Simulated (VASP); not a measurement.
# Counting the atoms in a cell of FeNi

Tetrataenite (FeNi) in the tetragonal space group P4/mmm; a = 2.467 Å and c = 3.533 Å. The picture shows the structure after relaxing cell and atoms with PBEsol in VASP.

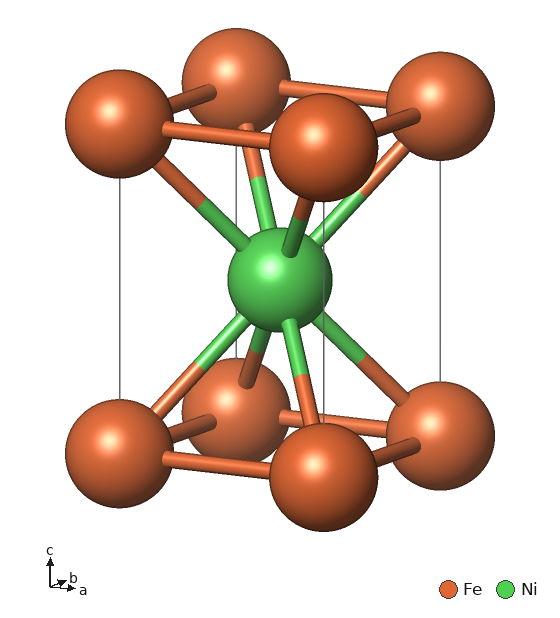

The picture shows more atoms than one cell owns: a corner is shared by eight cells, an edge by four and a face by two. That gives:

| element | place | drawn | share of each | atoms |
| --- | --- | --- | --- | --- |
| Fe | at a corner | 8 | 1/8 | 1 |
| Ni | inside | 1 | 1 | 1 |

So the cell holds 1 Fe and 1 Ni, which is one formula unit of FeNi.

Its volume is 21.51 Å³ and the atoms in it weigh 114.54 u, so the density is 114.54 × 1.6605 / 21.51 = 8.84 g/cm³.

Measured cost: 16 min on 4 MPI ranks of AMD EPYC 7R43 (Zen 3), shared host (VASP, cell relaxation, PBEsol, spin-polarised, FeNi, 2 atoms, k-mesh 18×18×12, cutoff 450 eV).
